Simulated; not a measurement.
# Mode Grüneisen parameters of CdS

Greenockite (CdS) in the hexagonal space group P6₃mc; a = 4.074 Å and c = 6.638 Å. Phonons computed with LDA from force constants that density-functional perturbation theory gave on 3 × 3 × 2 wavevectors.

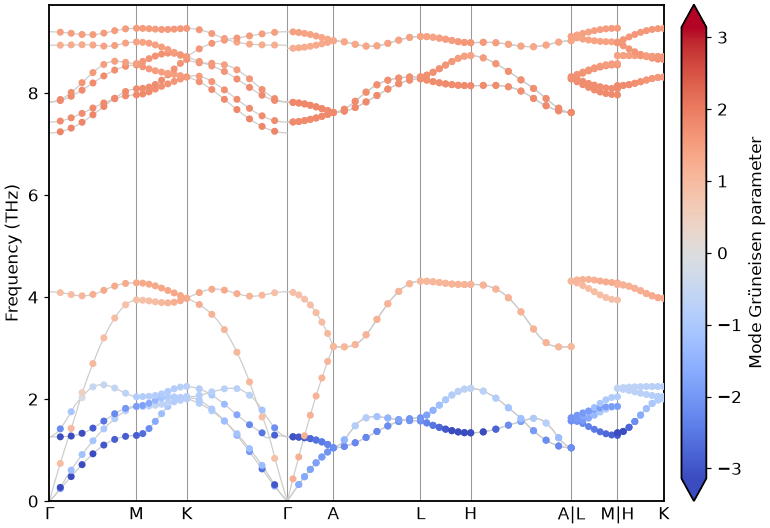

The Grüneisen parameter of a mode, −d ln ω / d ln V, tells how its frequency responds to a change of volume; here it comes from phonons at 98.5 and 101.5 % of the volume. The cell was scaled evenly in all directions, which real crystals of this symmetry needn't do. Apart from Γ itself it runs on this path from −4.18 (between Γ and M, about 25 % of the way from Γ, 0.48 THz) to 1.87 (between Γ and M, about 12 % of the way from Γ, 7.24 THz). 33 % of the points are negative: these modes stiffen as the crystal expands, and where they dominate, at low temperature, they can make it contract on heating.

Cost of the run (DFPT phonons, LDA, CdS, 4 atoms, k-mesh 9×9×4, cutoff 420 eV, q-mesh 3×3×2): 5.6 min of wall time on 4 threads of Intel Xeon Platinum 8375C at 2.90GHz (Ice Lake), shared host.
